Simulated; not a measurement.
# Debugging a many-body input for Bi2Te2Se (R-3m)

A first try at the G0W0 gap of Bi2Te2Se (R-3m), what the program said, and an input that works.

Method: G0W0 on LDA, plane waves, PAW.

## 1. The starting structure

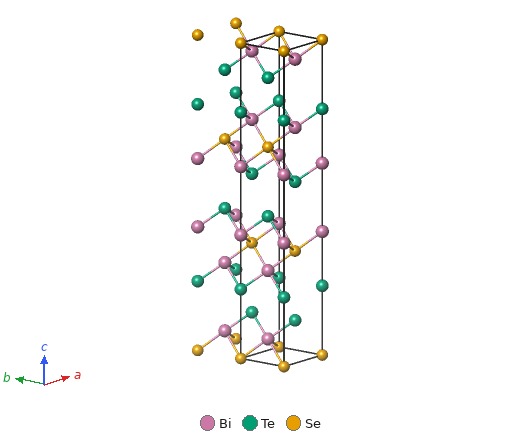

The starting structure, seen from a free direction (bismuth pink, tellurium teal, selenium orange). 1×2×1 cells are drawn. This picture shows the conventional cell, with its axes. Bonds to atoms that aren't drawn are left out. Some periodic images of atoms are drawn too.

Coordinates:

```cif
data_structure
_symmetry_space_group_name_H-M 'R-3m:H'
_symmetry_Int_Tables_number 166
_cell_length_a 4.3219
_cell_length_b 4.3219
_cell_length_c 31.7567
_cell_angle_alpha 90.000
_cell_angle_beta 90.000
_cell_angle_gamma 120.000
_cell_volume 513.72
loop_
_atom_site_label
_atom_site_type_symbol
_atom_site_symmetry_multiplicity
_atom_site_Wyckoff_symbol
_atom_site_fract_x
_atom_site_fract_y
_atom_site_fract_z
_atom_site_occupancy
Bi1 Bi 6 c 0.66667 0.33333 0.94161 1
Te1 Te 6 c 0.33333 0.66667 0.88626 1
Se1 Se 3 a 0.00000 0.00000 0.00000 1
```

The cell and positions are those that the Materials Project relaxed with its own functionals (PBE, PBE+U or r2SCAN), kept fixed. Spin-orbit coupling is left out unless a step names it. The default PAW set here is soft_2. Its files were made with PBE.

## 2. First try

File input.yaml:

```yaml
crystal:
  lattice:
    - [2.1609687617, 1.2476358963, 10.5855712543]
    - [-2.1609687617, 1.2476358963, 10.5855712543]
    - [0.0, -2.4952717926, 10.5855712543]
  atoms:
    - { symbol: Bi, position: [0.60827876, 0.60827876, 0.60827876] }
    - { symbol: Bi, position: [0.39172124, 0.39172124, 0.39172124] }
    - { symbol: Te, position: [0.21959513, 0.21959513, 0.21959513] }
    - { symbol: Te, position: [0.78040487, 0.78040487, 0.78040487] }
    - { symbol: Se, position: [0.0, 0.0, 0.0] }
kpoints:
  mp_grid: { grid: [4, 4, 4] }
hamiltonian:
  xc: lda
scf:
  occupations: { method: fixed }
gw:
  n_empty_bands: 180
  ecut_chi: 60
  qp_bands: [v2, c2]
  qp_kpoints: band_edges
  screening: { model: contour_deformation }
  NOMEGA: 1
```

Command:

```bash
dft run input.yaml --threads 3 --pin off --max-ram 92160MiB --backend cuda --events-out ev --progress --plain --runs-dir out --devices 1 --max-vram 13GiB  # rebuilt from the run's record
```

Numbers of over 12 decimals in the logs are rounded to 6 here.

Output:

```text
Error: YAML parse error: error: line 24 column 3: unknown field `NOMEGA`, expected one of n_empty_bands, n_guard_bands, ecut_chi, ecutfock_ratio, q_mesh, qp_bands, qp_kpoints, plasmon_pole_fit_frequency, screening, pair_densities, static_remainder, bse
  --> <input>:24:3
   |
22 |   qp_kpoints: band_edges
23 |   screening: { model: contour_deformation }
24 |   NOMEGA: 1
   |   ^ unknown field `NOMEGA`, expected one of n_empty_bands, n_guard_bands, ecut_chi, ecutfock_ratio, q_mesh, qp_bands, qp_kpoints, plasmon_pole_fit_frequency, screening, pair_densities, static_remainder, bse
```

The job ended after 0.06 s (3 threads of AMD EPYC 7R13 (Zen 3), shared host; peak memory 0.028 GiB).

**What went wrong?**

The input was rejected at the start.

The program's message: “Error: YAML parse error: error: line 24 column 3: unknown field `NOMEGA`, expected one of n_empty_bands, n_guard_bands, ecut_chi, ecutfock_ratio, q_mesh, qp_bands, qp_kpoints, plasmon_pole_fit_frequen …”

The fault: a keyword of another program. The key belongs to another code's input; here the screening cutoff is gw.ecut_chi and the count of bands gw.n_empty_bands.

## 3. A better input

Now the one-shot GW correction: screening in the RPA, then the self-energy of the levels asked for.

input.yaml: that of step 2 with these lines changed.

```diff
@@ -18,4 +18,4 @@
 gw:
-  n_empty_bands: 180
-  ecut_chi: 60
+  n_empty_bands: 167
+  ecut_chi: 57
   qp_bands: [v2, c2]
@@ -23,2 +23 @@
   screening: { model: contour_deformation }
-  NOMEGA: 1
```

Output:

```text
GPUs: using 1 of 1 available (devices: 1).
[...]
device memory: the entry about to start is reckoned to put 4.9 GiB on a device that reports 41.5 GiB free (of which the cap on the GPU budget leaves the run 13.0 GiB)
GPU FFT provider: cuFFT
GPU libraries: cuBLAS 13.8.2, cuFFT 12.4.0, cuSOLVER 12.3.4
Crystal: 5 atoms, lattice volume = 171.239 Å³
Basis set: ecut = 420 eV, 3335 PW (Γ)
Bands: 47, of which v1, the nominal top of the filled ones, is band 39 counted from 1 (38 counted from 0)
Symmetry: 12 space group operations
[...]
k-points: 13 of 64
[...]
GPU buffer pool allocated for 421875 grid points (all kernels)
GPU transforms: local potential and band sums: pruned to the plane-wave sphere, on 75×75×75
[...]
SCF iter   1: F=—  HF=-43210.638762 eV  |F-HF|=—  |Δ(HF+E_count)|=         —  Δρ=3.90e-3  dr2=3.01e-2  ethr=1.77e-3  ⟨swp⟩=5.0  Hψ=2060  notcnv=0  defer=67
[...]
0    38      7.0618   -15.8140     1.4960   -14.4712  0.7435     7.2151     7.2151  root
     0    39      7.6482   -14.9430     0.5314   -14.7009  0.7606     7.9385     7.9374  root
     0    40      8.0157    -9.8618    -2.6494   -13.0731  0.7833     8.6050     8.5776  root
     0    41      9.0070   -10.0704    -2.8922   -13.5078  0.7651     9.5831     9.5521  root
     1    38      6.9358   -16.0378     1.6732   -14.5133  0.7376     7.0845     7.0845  root
     1    39      7.2761   -15.6451     1.2105   -14.6801  0.7465     7.5212     7.5216  root
     1    40      8.7691    -9.6833    -2.8959   -13.1159  0.7690     9.3302     9.3058  root
     1    41      9.7167   -10.2793    -3.1664   -14.0300  0.7517    10.3397    10.3010  root
[...]
12    38      6.9529   -15.7977     1.5830   -14.3594  0.7374     7.0975     7.0976  root
    12    39      7.0980   -14.6016     0.8067   -14.0702  0.7450     7.3712     7.3733  root
    12    40      8.4449   -10.1941    -2.7878   -13.4913  0.7564     8.9822     8.9543  root
    12    41      9.1672   -10.2183    -2.9777   -13.7418  0.7570     9.7503     9.7130  root
[key lines of the parts left out:]
SCF converged after 8 iterations
Free energy (F): -43210.629585 eV
Fermi energy:    7.648155 eV
```

The job ended after 36 s (1 × NVIDIA H100 80GB HBM3 (shared by 6 runs) with 3 threads; peak memory 1.4 GiB; 64 s of CPU time).

In the SCF lines HF is the Harris–Foulkes energy and dr2 the Hartree energy of the density residual, in eV; the loop may stop once dr2 is under the threshold and the program's other checks hold. Hψ counts applications of the Hamiltonian.

This step gave:

* bands summed: 206
* RPA ε∞ on this mesh (eigenvalues): 24.33, 30.03, 30.03
* plane waves in the screening matrix: 175
* q-points in the mesh: 64
* G0W0 gap on the mesh: 0.6402 eV
* k of the valence top: 0, 0, 0
* k of the conduction bottom: 0, 0, 0
* starting gap on the mesh: 0.3676 eV
* Z at the valence top: 0.7606
* Z at the conduction bottom: 0.7833
* least direct G0W0 gap on the computed points: 0.6402 eV

The gap on the mesh goes from 0.37 eV to 0.64 eV, a correction of +0.27 eV. Between the two edge states, bare exchange in place of the xc potential would open the gap by 3.45 eV, and correlation takes back 3.18 eV.

## 4. Results

- first try: refused after 0.06 s
- better run: G0W0 gap on the mesh 0.64 eV (4×4×4 mesh, 167 empty bands, screening to 57 eV)

What this shows: The second run differs in: empty bands, screening cutoff (eV) and NOMEGA. Bands and cutoff are finite, so the gap is not at the basis limit. The miss can reach some tenths of an eV and take either sign; the mesh is an error of its own. Where an edge is built on 6p states of lead, bismuth or thallium, scalar-relativistic gaps usually stand too wide, by a few tenths to over one eV. With atoms this heavy and so narrow a gap, spin-orbit coupling can invert the bands. These scalar-relativistic gaps are then model values, not to be set against experiment, and a spin-orbit change taken from DFT can't simply be added. The RPA ε∞ on this mesh reaches over 25; with a narrow direct gap a coarse mesh can overstate it, and the correction is then too small.

[Paths, hosts, dates, memory and timing lines, banners, echoed tables and standing remarks are left out of the program output.]

[Logs are printed without paths, hosts, clocks, repeated set-up lines and the standing remarks that a program may print on its own settings, such as how far it seeks lower states.]

[Runs of the session that timed out or met a known fault of the program may be left out.]

[Cells called generated may have been cut or substituted from an entry of the Crystallography Open Database or the Materials Project.]

[Hosts, paths, dates, database ids (printed as entryN), source tags and the programs' standing remarks are cut or masked in the printed files.]
